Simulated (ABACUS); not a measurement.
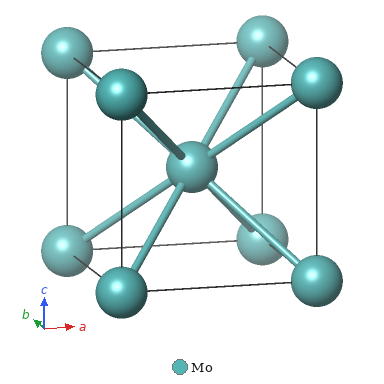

System: Mo, space group Im-3m (No. 229). The picture shows the conventional cell.

Structure:
```xyz
1
Lattice="-1.5838 1.5838 1.5838 1.5838 -1.5838 1.5838 1.5838 1.5838 -1.5838" Properties=species:S:1:pos:R:3 pbc="T T T"
Mo    0.0000    0.0000    0.0000
```

Method: DFT in plane waves or numerical atomic orbitals with pseudopotentials, no spin polarisation; energies at scaled volumes of the given cell, shape and fractions fixed, counted from the fit's minimum, third-order Birch-Murnaghan fit (ABACUS 3.10.1). Level: SCAN.

k mesh 9×9×9; occupations Fermi–Dirac; smearing width 0.05 eV; potentials SG15 ONCV 1.2 PBE; wave cutoff 1361 eV; density cutoff 5442 eV; program settings basis DZP.

Describe the result: the energy and pressure against volume. The volume takes the values 14.94, 15.57, 16.21, 16.85 Å³/atom.

A third-order Birch–Murnaghan fit gives V0 = 15.53 Å³/atom, B0 = 280 GPa and B′ = 4.3. The energy is 21.28 meV/atom at volume 14.94 Å³/atom and 83.97 meV/atom at 16.85 Å³/atom; the lowest computed point is at volume 15.57 Å³/atom (0.10 meV/atom), and no other minimum shows among the points. The pressure falls from 11.92 GPa at volume 14.94 Å³/atom to −19.14 GPa at 16.85 Å³/atom, and changes sign near 15.54 Å³/atom.

```csv
volume (Å³/atom),energy (meV/atom),pressure (GPa)
14.94,21.28,11.92
15.57,0.10,-0.75
16.21,23.90,-10.87
16.85,83.97,-19.14
```

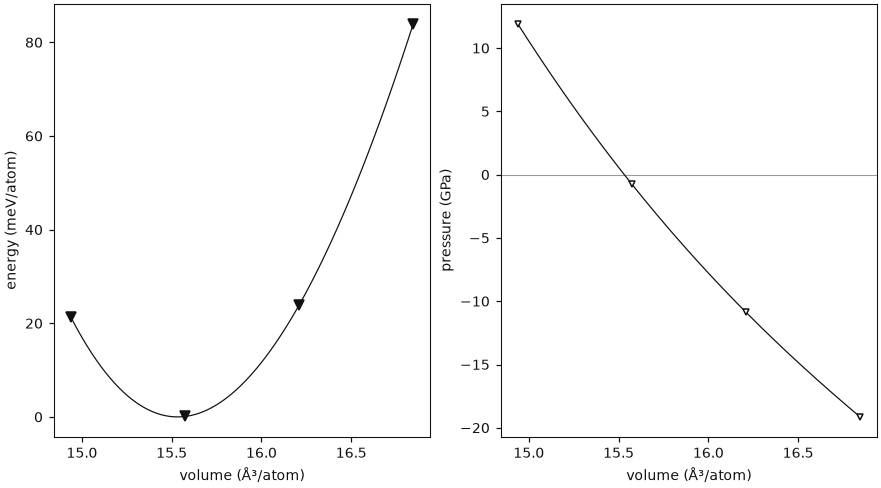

Caveats: home made orbitals.

Cost: 5 timed runs behind this (SCAN equation of state) took 7.2 to 31 s of wall time each (median 7.6 s), on 4 MPI ranks of AMD EPYC 9R45 (Zen 5). Launch command: `OMP_NUM_THREADS=1 mpirun -np 4 abacus > log`. The hosts were shared, so the times are rough.
